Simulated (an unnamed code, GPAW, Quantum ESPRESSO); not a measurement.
# The (100) face of zinc-blende GaAs (slab Ga8As7): surface electronic structure, part 6 of 8

Wanted: the bands by layer, the work function or ionisation potential, and valence spectra of the (100) face of zinc-blende GaAs (slab Ga8As7).

unnamed code, Quantum ESPRESSO 7.5 and GPAW 26.7.0; DFT, PBE, plane-wave PAW, default files, scalar-relativistic (the session's first sound run).

So far, work function, upper face (eV): step 3 (relaxing the atoms, PBE) 4.71; step 4 (bands by layer, PBE) 4.72; step 7 (Quantum ESPRESSO: planar potential) 4.71.

### 9. Quantum ESPRESSO: bands

Level of this step: DFT, PBE, plane waves, ultrasoft GBRV pseudopotentials, scalar-relativistic (Quantum ESPRESSO).

The bands are solved at chosen points on the fixed potential, and their plane-wave coefficients give each state's share by layer.

bands.in

```
&control
  calculation = 'bands'
  prefix = 'pes'
  outdir = './tmp'
  pseudo_dir = './pp'
  verbosity = 'high'
/
&system
  ibrav = 0
  nat = 15
  ntyp = 2
  ecutwfc = 40.0
  ecutrho = 200.0
  occupations = 'smearing'
  nbnd = 114
  smearing = 'fd'
  degauss = 0.00367
/
&electrons
  conv_thr = 9e-08
  mixing_beta = 0.3
  electron_maxstep = 120
  mixing_mode = 'local-TF'
  diago_full_acc = .true.
/
ATOMIC_SPECIES
Ga 69.7230 ga_pbe_v1.4.uspp.F.UPF
As 74.9216 as_pbe_v1.uspp.F.UPF
CELL_PARAMETERS angstrom
 3.997769609 0.000000000 0.000000000
 -3.997769609 3.997769609 0.000000000
 0.000000000 0.000000000 32.787950000
ATOMIC_POSITIONS crystal
Ga 1.000000000 1.000000000 0.813440269
As 0.500000000 1.000000000 0.764165121
Ga 1.000000000 0.500000000 0.719898480
As 0.500000000 0.500000000 0.675268257
Ga 1.000000000 1.000000000 0.630929992
As 0.500000000 1.000000000 0.586216125
Ga 1.000000000 0.500000000 0.543108063
As 0.500000000 0.500000000 0.500000000
Ga 1.000000000 1.000000000 0.456891937
As 0.500000000 1.000000000 0.413783875
Ga 1.000000000 0.500000000 0.369070008
As 0.500000000 0.500000000 0.324731743
Ga 1.000000000 1.000000000 0.280101520
As 0.500000000 1.000000000 0.235834879
Ga 1.000000000 0.500000000 0.186559731
K_POINTS crystal
36
 0.50000000 0.00000000 0.00000000 1
 0.45000000 0.00000000 0.00000000 1
 0.40000000 0.00000000 0.00000000 1
 0.35000000 0.00000000 0.00000000 1
 0.30000000 0.00000000 0.00000000 1
 0.25000000 0.00000000 0.00000000 1
 ! [... 28 more points ...]
 0.33333333 -0.33333333 0.00000000 1
 0.41666667 -0.41666667 0.00000000 1
```

Command:

```sh
$ OMP_NUM_THREADS=1 mpirun -n 4 pw.x -nk 4 -in bands.in > bands.out
```

The program printed:

```text
[banner, memory and clock lines left out]
Program PWSCF v.7.5 starts

          URL

     Atomic positions and unit cell read from directory:
     ./tmp/pes.save/

     Message from routine setup:
     using ibrav=0 with symmetry is DISCOURAGED, use correct ibrav instead

     G-vector sticks info

     bravais-lattice index     =            0
     lattice parameter (alat)  =       7.5547  a.u.
     unit-cell volume          =    3536.2779 (a.u.)^3
     number of atoms/cell      =           15
     number of atomic types    =            2
     number of electrons       =       187.00
     number of Kohn-Sham states=          114
     kinetic-energy cutoff     =      40.0000  Ry
     charge density cutoff     =     200.0000  Ry
     Exchange-correlation= SLA  PW   PBE  PBE
                           (   1   4   3   4   0   0   0)

     celldm(1)=   7.554690  celldm(2)=   0.000000  celldm(3)=   0.000000
     celldm(4)=   0.000000  celldm(5)=   0.000000  celldm(6)=   0.000000

     crystal axes: (cart. coord. in units of alat)
               a(1) = (   1.000000   0.000000   0.000000 )
               a(2) = (  -1.000000   1.000000   0.000000 )
               a(3) = (   0.000000   0.000000   8.201561 )

     reciprocal axes: (cart. coord. in units 2 pi/alat)
               b(1) = (  1.000000  1.000000 -0.000000 )
               b(2) = (  0.000000  1.000000  0.000000 )
               b(3) = (  0.000000 -0.000000  0.121928 )

     PseudoPot. # 1 for Ga read from file:
     ./pp/ga_pbe_v1.4.uspp.F.UPF
     Pseudo is Ultrasoft + core correction, Zval = 19.0
     Generated by new atomic code, or converted to UPF format
     Using radial grid of  871 points,  6 beta functions with:
                l(1) =   0
                l(2) =   0
                l(3) =   1
                l(4) =   1
                l(5) =   2
                l(6) =   2
     Q(r) pseudized with  8 coefficients,  rinner =    1.250   1.250   1.250
                                                       1.250   1.250

     PseudoPot. # 2 for As read from file:
     ./pp/as_pbe_v1.uspp.F.UPF
     Pseudo is Ultrasoft + core correction, Zval =  5.0
     Generated by new atomic code, or converted to UPF format
     Using radial grid of  875 points,  6 beta functions with:
                l(1) =   0
                l(2) =   0
                l(3) =   1
                l(4) =   1
                l(5) =   2
                l(6) =   2
     Q(r) pseudized with  8 coefficients,  rinner =    1.300   1.300   1.300
                                                       1.300   1.300

     atomic species   valence    mass     pseudopotential
     Ga               19.00    69.72300     Ga( 1.00)
     As                5.00    74.92160     As( 1.00)

      8 Sym. Ops. (no inversion) found ( 4 have fractional translation)

                                    s                        frac. trans.

      isym =  1     identity

 cryst.   s( 1) = (     1          0          0      )
                  (     0          1          0      )
                  (     0          0          1      )

 cart.    s( 1) = (  1.0000000  0.0000000  0.0000000 )
                  (  0.0000000  1.0000000  0.0000000 )
                  (  0.0000000  0.0000000  1.0000000 )

      isym =  2     180 deg rotation - cart. axis [0,0,1]

 cryst.   s( 2) = (    -1          0          0      )
                  (     0         -1          0      )
                  (     0          0          1      )

 cart.    s( 2) = ( -1.0000000  0.0000000  0.0000000 )
                  (  0.0000000 -1.0000000  0.0000000 )
                  (  0.0000000  0.0000000  1.0000000 )

      isym =  3     180 deg rotation - cart. axis [1,1,0]

 cryst.   s( 3) = (     1          1          0      )    f =(  0.0000000 )
                  (     0         -1          0      )       (  0.5000000 )
                  (     0          0         -1      )       ( -0.0000000 )

 cart.    s( 3) = (  0.0000000  1.0000000  0.0000000 )    f =( -0.5000000 )
                  (  1.0000000  0.0000000  0.0000000 )       (  0.5000000 )
                  (  0.0000000  0.0000000 -1.0000000 )       ( -0.0000000 )

      isym =  4     180 deg rotation - cart. axis [1,-1,0]

 cryst.   s( 4) = (    -1         -1          0      )    f =(  0.0000000 )
                  (     0          1          0      )       (  0.5000000 )
                  (     0          0         -1      )       ( -0.0000000 )

 cart.    s( 4) = (  0.0000000 -1.0000000  0.0000000 )    f =( -0.5000000 )
                  ( -1.0000000  0.0000000  0.0000000 )       (  0.5000000 )
                  (  0.0000000  0.0000000 -1.0000000 )       ( -0.0000000 )

      isym =  5     inv. 180 deg rotation - cart. axis [0,1,0]

 cryst.   s( 5) = (     1          0          0      )
                  (    -2         -1          0      )
                  (     0          0          1      )

 cart.    s( 5) = (  1.0000000  0.0000000  0.0000000 )
                  (  0.0000000 -1.0000000  0.0000000 )
                  (  0.0000000  0.0000000  1.0000000 )

      isym =  6     inv. 180 deg rotation - cart. axis [1,0,0]

 cryst.   s( 6) = (    -1          0          0      )
                  (     2          1          0      )
                  (     0          0          1      )

 cart.    s( 6) = ( -1.0000000  0.0000000  0.0000000 )
                  (  0.0000000  1.0000000  0.0000000 )
                  (  0.0000000  0.0000000  1.0000000 )

      isym =  7     inv.  90 deg rotation - cart. axis [0,0,-1]

 cryst.   s( 7) = (     1          1          0      )    f =(  0.0000000 )
                  (    -2         -1          0      )       (  0.5000000 )
                  (     0          0         -1      )       ( -0.0000000 )

 cart.    s( 7) = (  0.0000000 -1.0000000  0.0000000 )    f =( -0.5000000 )
                  (  1.0000000  0.0000000  0.0000000 )       (  0.5000000 )
                  (  0.0000000  0.0000000 -1.0000000 )       ( -0.0000000 )

      isym =  8     inv.  90 deg rotation - cart. axis [0,0,1]

 cryst.   s( 8) = (    -1         -1          0      )    f =(  0.0000000 )
                  (     2          1          0      )       (  0.5000000 )
                  (     0          0         -1      )       ( -0.0000000 )

 cart.    s( 8) = (  0.0000000  1.0000000  0.0000000 )    f =( -0.5000000 )
                  ( -1.0000000  0.0000000  0.0000000 )       (  0.5000000 )
                  (  0.0000000  0.0000000 -1.0000000 )       ( -0.0000000 )

   Cartesian axes

     site n.     atom                  positions (alat units)
         1        Ga     tau(   1) = (   0.0000000   1.0000000   6.6714797  )
         2        As     tau(   2) = (  -0.5000000   1.0000000   6.2673466  )
[...]
k(    3) = (   0.4000000   0.4000000   0.0000000), wk =   0.0555556
        k(    4) = (   0.3500000   0.3500000   0.0000000), wk =   0.0555556
        k(    5) = (   0.3000000   0.3000000   0.0000000), wk =   0.0555556
        k(    6) = (   0.2500000   0.2500000   0.0000000), wk =   0.0555556
        k(    7) = (   0.2000000   0.2000000   0.0000000), wk =   0.0555556
        k(    8) = (   0.1500000   0.1500000   0.0000000), wk =   0.0555556
        k(    9) = (   0.1000000   0.1000000   0.0000000), wk =   0.0555556
        k(   10) = (   0.0500000   0.0500000   0.0000000), wk =   0.0555556
        k(   11) = (   0.0000000   0.0000000   0.0000000), wk =   0.0555556
        k(   12) = (   0.0000000   0.0833333   0.0000000), wk =   0.0555556
        k(   13) = (   0.0000000   0.1666667   0.0000000), wk =   0.0555556
        k(   14) = (   0.0000000   0.2500000   0.0000000), wk =   0.0555556
        k(   15) = (   0.0000000   0.3333333   0.0000000), wk =   0.0555556
        k(   16) = (   0.0000000   0.4166667   0.0000000), wk =   0.0555556
[...]
cryst. coord.
[...]
k(   29) = (   0.1071429   0.1071429   0.0000000), wk =   0.0555556
        k(   30) = (   0.0714286   0.0714286   0.0000000), wk =   0.0555556
        k(   31) = (   0.0357143   0.0357143   0.0000000), wk =   0.0555556
        k(   32) = (   0.0833333  -0.0833333   0.0000000), wk =   0.0555556
        k(   33) = (   0.1666667  -0.1666667   0.0000000), wk =   0.0555556
        k(   34) = (   0.2500000  -0.2500000   0.0000000), wk =   0.0555556
        k(   35) = (   0.3333333  -0.3333333   0.0000000), wk =   0.0555556
        k(   36) = (   0.4166667  -0.4166667   0.0000000), wk =   0.0555556

     Dense  grid:   168491 G-vectors     FFT dimensions: (  36,  50, 288)

     Smooth grid:   120813 G-vectors     FFT dimensions: (  32,  48, 250)

     The potential is recalculated from file :
     ./tmp/pes.save/charge-density

     negative rho (up, down):  2.666E-04 0.000E+00
     Starting wfcs are  124 randomized atomic wfcs

     Band Structure Calculation
     Davidson diagonalization with overlap

     Computing kpt #:     1  of     9 on this pool

     Computing kpt #:     2  of     9 on this pool

     Computing kpt #:     3  of     9 on this pool

     Computing kpt #:     4  of     9 on this pool

     Computing kpt #:     5  of     9 on this pool
     c_bands:  1 eigenvalues not converged

     Computing kpt #:     6  of     9 on this pool

     Computing kpt #:     7  of     9 on this pool

     Computing kpt #:     8  of     9 on this pool

     Computing kpt #:     9  of     9 on this pool

     ethr =  4.81E-11,  avg # of iterations = 68.1

     End of band structure calculation

          k = 0.5000 0.5000 0.0000 ( 15068 PWs)   bands (ev):

   -91.2419 -91.2419 -91.2419 -91.2418 -91.2417 -91.2416 -91.1735 -91.1735
   -91.1717 -91.1717 -91.1669 -91.1669 -91.1238 -91.1238 -91.1226 -91.1226
   -91.1197 -91.1196 -90.9850 -90.9849 -90.8717 -90.8717 -90.8698 -90.8698
   -11.7805 -11.7486 -11.7377 -11.6673 -11.6660 -11.6299 -11.6235 -11.6235
   -11.6099 -11.6099 -11.5864 -11.5853 -11.5853 -11.5833 -11.5729 -11.5711
   -11.5420 -11.5420 -11.5324 -11.5324 -11.5255 -11.5254 -11.5103 -11.5103
   -11.4882 -11.4882 -11.4743 -11.4743 -11.4635 -11.4635 -11.2969 -11.2969
   -11.2789 -11.2789 -11.2646 -11.2646 -11.2495 -11.2495 -11.1705 -11.1705
    -7.1462  -7.0784  -7.0482  -6.9779  -6.9758  -6.6580  -6.6579  -3.6772
    -3.6772  -3.4453  -3.4453  -3.3572  -3.3572  -2.0813  -2.0813  -0.2681
    -0.2681  -0.1138  -0.0977   0.0905   0.0905   0.1846   0.1947   0.3302
     0.3302   0.3489   0.5449   0.5917   2.8766   2.8766   3.6946   3.7184
     4.7958   5.0045   5.0045   5.0055   5.4654   5.7035   5.7035   5.9647
     6.3594   6.7443   6.7443   7.2429   7.5290   8.2280   8.3807   8.4098
     8.4098   9.1396

          k = 0.4500 0.4500 0.0000 ( 15064 PWs)   bands (ev):

   -91.2419 -91.2419 -91.2419 -91.2418 -91.2417 -91.2416 -91.1735 -91.1735
   -91.1717 -91.1717 -91.1669 -91.1669 -91.1238 -91.1238 -91.1226 -91.1226
[...]
8.7428   9.2293

          k = 0.4000 0.4000 0.0000 ( 15056 PWs)   bands (ev):

[...]
9.1012   9.3539

          k = 0.3500 0.3500 0.0000 ( 15097 PWs)   bands (ev):

[...]
8.8482   9.3095

          k = 0.3000 0.3000 0.0000 ( 15079 PWs)   bands (ev):

[...]
8.8756   9.2714

          k = 0.2500 0.2500 0.0000 ( 15141 PWs)   bands (ev):

[...]
8.6367   8.6447

          k = 0.2000 0.2000 0.0000 ( 15145 PWs)   bands (ev):

[...]
8.3082   8.3730

          k = 0.1500 0.1500 0.0000 ( 15153 PWs)   bands (ev):

[...]
7.9969   8.0987

          k = 0.1000 0.1000 0.0000 ( 15163 PWs)   bands (ev):

[...]
7.7573   7.8329

          k = 0.0500 0.0500 0.0000 ( 15137 PWs)   bands (ev):

[...]
7.6216   7.8096

          k = 0.0000 0.0000 0.0000 ( 15093 PWs)   bands (ev):

[...]
7.5756   7.8540

          k = 0.0000 0.0833 0.0000 ( 15149 PWs)   bands (ev):

[...]
7.6430   7.7782

          k = 0.0000 0.1667 0.0000 ( 15159 PWs)   bands (ev):

[...]
7.8479   7.8710

          k = 0.0000 0.2500 0.0000 ( 15127 PWs)   bands (ev):

[...]
8.2736   8.3230

          k = 0.0000 0.3333 0.0000 ( 15127 PWs)   bands (ev):

[...]
k = 0.0000 0.4167 0.0000 ( 15144 PWs)   bands (ev):

[...]
k = 0.1071 0.2143 0.0000 ( 15150 PWs)   bands (ev):

[...]
8.1548   8.2533

          k = 0.0714 0.1429 0.0000 ( 15128 PWs)   bands (ev):

[...]
7.8234   7.8411

          k = 0.0357 0.0714 0.0000 ( 15134 PWs)   bands (ev):

[...]
7.6350   7.7963

          k = 0.0833 0.0000 0.0000 ( 15149 PWs)   bands (ev):

[...]
7.6430   7.7782

          k = 0.1667 0.0000 0.0000 ( 15159 PWs)   bands (ev):

[...]
7.8479   7.8710

          k = 0.2500 0.0000 0.0000 ( 15127 PWs)   bands (ev):

[...]
8.2736   8.3230

          k = 0.3333 0.0000 0.0000 ( 15127 PWs)   bands (ev):

[...]
8.4152   8.5156

          k = 0.4167 0.0000 0.0000 ( 15144 PWs)   bands (ev):

[...]
-11.5098 -11.5063 -11.4702 -11.4669 -11.4636 -11.4623 -11.3203 -11.3167
   -11.2714 -11.2696 -11.2661 -11.2591 -11.2564 -11.2129 -11.1900 -11.1723
    -8.3263  -8.0964  -7.9302  -7.7465  -7.6348  -7.4461  -7.3244  -3.3388
    -3.3045  -3.0509  -2.9914  -2.7630  -2.3933  -2.0009  -1.4283  -0.3771
     0.2804   0.5923   0.9671   1.3127   1.5839   1.6356   1.8207   1.9748
     2.1165   2.2705   2.3754   2.5579   2.7691   2.9487   3.5616   4.4760
     4.6215   5.1827   5.3926   5.6250   5.8324   6.4075   6.9988   7.2950
     7.4427   7.6410   7.6961   7.8590   7.8657   7.9077   7.9667   8.0954
     8.2653   8.4351

     XML data file, pseudopotentials, collected wavefunctions

```

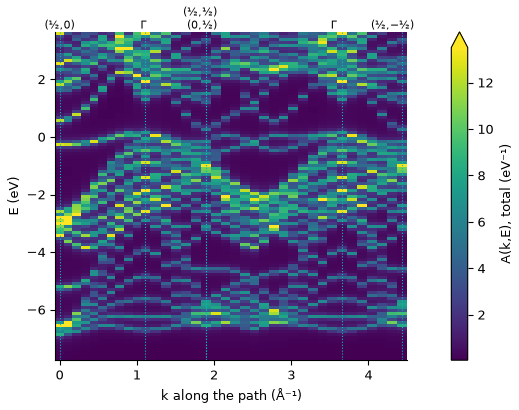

A(k,E), total over k along the path and E. Zero: Fermi level.

Peaks of A(k,E) at the labelled points: for each region the eleven nearest the zero at most, each over 6 % of that point's highest, and the highest may be left out; weight and spread sum the levels within three half widths or 0.3 eV, so near peaks share levels. Peaks of the spectral function, the first 40 of 165 rows:

| point | weight on | E (eV) | A (1/eV) | weight near the peak | rms spread of levels (eV) |
| --- | --- | --- | --- | --- | --- |
| (½,0) | total | -3.06 | 17.02 | 9 | 0.165 |
| (½,0) | total | -2.96 | 17.96 | 8 | 0.144 |
| (½,0) | total | -2.82 | 20.8 | 9 | 0.17 |
| (½,0) | total | -2.58 | 11.81 | 5 | 0.115 |
| (½,0) | total | -0.26 | 12.38 | 2 | 0 |
| (½,0) | total | 0.56 | 12.18 | 2 | 0.012 |
| (½,0) | total | 1.66 | 7.391 | 4 | 0.09 |
| (½,0) | total | 1.86 | 19.63 | 4 | 0.09 |
| (½,0) | total | 2.32 | 7.289 | 3 | 0.112 |
| (½,0) | total | 2.56 | 13.39 | 4 | 0.177 |
| (½,0) | total | 2.82 | 7.103 | 3 | 0.123 |
| (½,0) | top | -3.06 | 1.421 | 0.495 | 0.124 |
| (½,0) | top | -2.96 | 0.916 | 0.49 | 0.12 |
| (½,0) | top | -2.82 | 1.604 | 1.008 | 0.193 |
| (½,0) | top | -2.58 | 2.86 | 0.744 | 0.108 |
| (½,0) | top | -0.26 | 5.203 | 0.843 | 0 |
| (½,0) | top | 0.56 | 5.493 | 0.907 | 0.012 |
| (½,0) | top | 1.66 | 0.365 | 0.211 | 0.085 |
| (½,0) | top | 1.86 | 1.111 | 0.211 | 0.085 |
| (½,0) | top | 2.32 | 0.906 | 0.376 | 0.112 |
| (½,0) | top | 2.56 | 1.663 | 0.471 | 0.17 |
| (½,0) | top | 2.82 | 0.699 | 0.345 | 0.117 |
| (½,0) | middle | -3.42 | 5.53 | 1.842 | 0.08 |
| (½,0) | middle | -3.26 | 7.131 | 1.958 | 0.1 |
| (½,0) | middle | -2.94 | 2.864 | 1.175 | 0.087 |
| (½,0) | middle | -2.8 | 4.859 | 1.291 | 0.12 |
| (½,0) | middle | -2.56 | 0.934 | 0.862 | 0.083 |
| (½,0) | middle | 1.66 | 2.709 | 1.407 | 0.092 |
| (½,0) | middle | 1.86 | 6.697 | 1.407 | 0.092 |
| (½,0) | middle | 2.32 | 0.711 | 0.318 | 0.105 |
| (½,0) | middle | 2.56 | 1.582 | 0.399 | 0.161 |
| (½,0) | middle | 2.82 | 0.635 | 0.314 | 0.114 |
| (½,0) | middle | 3.22 | 1.718 | 0.26 | 0 |
| Γ | total | -1.88 | 15.98 | 3 | 0.028 |
| Γ | total | -1.44 | 13.03 | 2 | 0 |
| Γ | total | -0.92 | 13.22 | 3 | 0.112 |
| Γ | total | -0.68 | 7.73 | 5 | 0.206 |
| Γ | total | -0.46 | 13.34 | 3 | 0.105 |
| Γ | total | -0.1 | 12.96 | 3 | 0.122 |
| Γ | total | 0.14 | 6.94 | 3 | 0.122 |

Levels are drawn here with a half width of 0.05 eV, so heights of A(k,E) don't compare between steps with other widths.

(Continued in part 7 of 8.)

[Logs are printed without paths, hosts, clocks, repeated set-up lines and the standing remarks that a program may print on its own settings, such as how far it seeks lower states.]

[Hosts, paths, dates, database ids (printed as entryN), source tags and the programs' standing remarks are cut or masked in the printed files.]

[Maps of the electrostatic potential energy from the unnamed code leave out the sawtooth potential of an applied field or a dipole correction, so their vacuum need not be flat; work functions include it.]
